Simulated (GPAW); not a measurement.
# CaSe: ε₂ on two meshes of k-points

CaSe in the cubic space group Fm3̄m; a = 5.912 Å. Two runs with PBE in GPAW differ in the mesh of k-points. The plot shows ε₂, with Lorentzian lines of 0.30 eV full width. The finer run also keeps more bands (50 against 35), which lie too high to show in the plot.

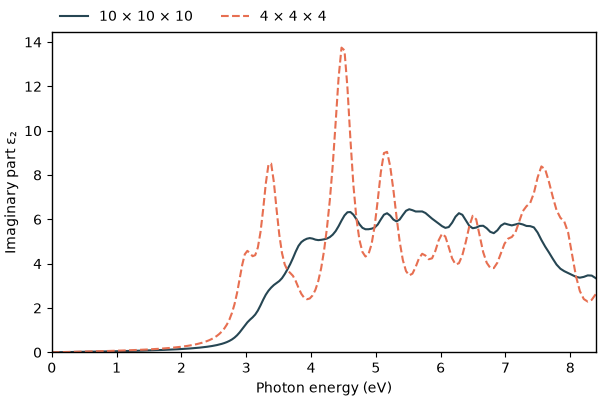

The two curves differ by up to 57 % of the tallest peak. The coarse mesh has peaks at 3.4, 4.5 and 7.6 eV where the fine one gives less than two thirds of the height. With few points each transition shows as a line of its own, so such peaks belong largely to the sampling, not to the crystal.

Values given without a source come from calculations.

Wall times in the study that this comes from, which may hold more runs than are used here (GPAW, PBE, CaSe, 2 atoms, cutoff 500 eV), all on 1 thread of Arm Neoverse V2, shared host:

| run | k-mesh | local-field cutoff | wall time |
| --- | --- | --- | --- |
| SCF | 7×7×7 | – | 6 s |
| states at fixed density | 10×10×10 | – | 85 s |
| dielectric function | 10×10×10 | 60 eV | 13 s |
| states at fixed density | 4×4×4 | – | 11 s |
| dielectric function | 4×4×4 | 60 eV | 4 s |

Each time is that of one step. Some steps read the files of earlier runs, which need not all be listed here.
